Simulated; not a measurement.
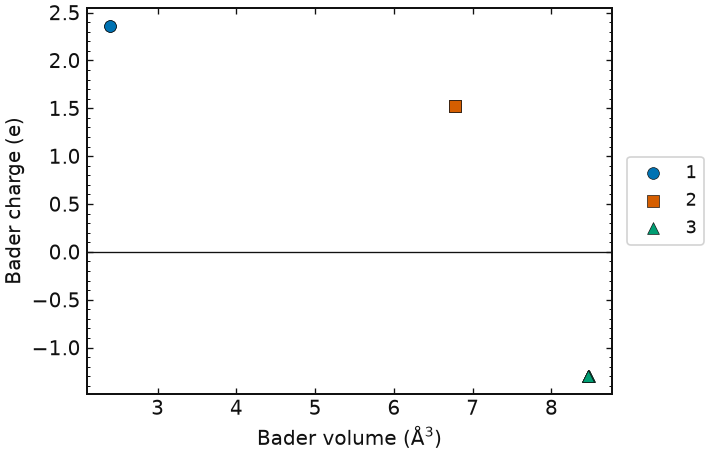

Bader charges of the atoms (positive: electrons lost), against the volumes of their basins.

Structure: FeCO₃, space group R-3c, 10 atoms in the cell, a database entry, rescaled.

Method: DFT with r2SCAN, PAW plane waves, spin-polarised, 5×5×5 k mesh, 500 eV cutoff.

### Which number is which element?

1 is C; 2 is Fe; 3 is O. The Bader charges are C +2.36 e, Fe +1.52 e and O −1.30 e.

This magnetic state lies 166 meV an atom above the lowest one found. The cell is at 79 GPa in this functional.

Timing: the run behind this (10 atoms in its input) took 2.9 min of wall time on one thread (processor not recorded). The program was a development build.
